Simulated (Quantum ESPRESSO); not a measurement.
# Counting the atoms in a cell of MgAu

MgAu in the cubic space group Pm3̄m; a = 3.265 Å. Cell and atoms were relaxed with vdW-DF in Quantum ESPRESSO.

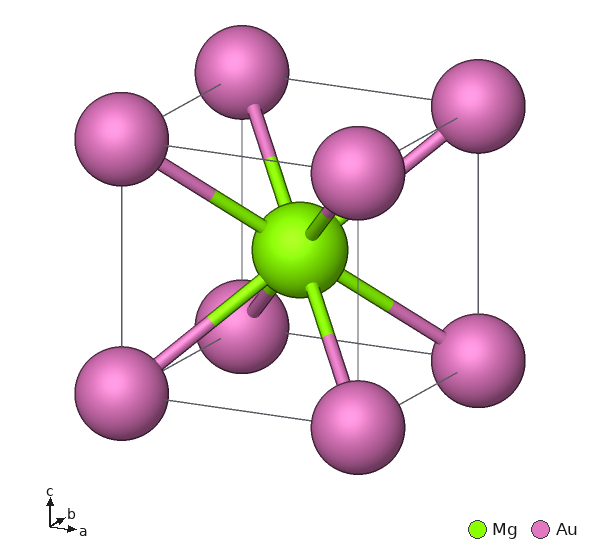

An atom on a face belongs half to this cell, one on an edge a quarter and one at a corner an eighth, since the neighbouring cells share it. That gives:

| element | place | drawn | share of each | atoms |
| --- | --- | --- | --- | --- |
| Mg | inside | 1 | 1 | 1 |
| Au | at a corner | 8 | 1/8 | 1 |

So the cell holds 1 Mg and 1 Au, which is one formula unit of MgAu.

Its volume is 34.80 Å³ and the atoms in it weigh 221.27 u, so the density is 221.27 × 1.6605 / 34.80 = 10.56 g/cm³.

Run time: 43 s on 4 MPI ranks of Intel Xeon Platinum 8375C at 2.90GHz (Ice Lake), shared host (Quantum ESPRESSO's pw.x, cell relaxation, vdW-DF-cx, MgAu, 2 atoms, k-mesh 10×10×10, cutoff 612.3 eV).

[This study's Quantum ESPRESSO runs used version 7.5.]
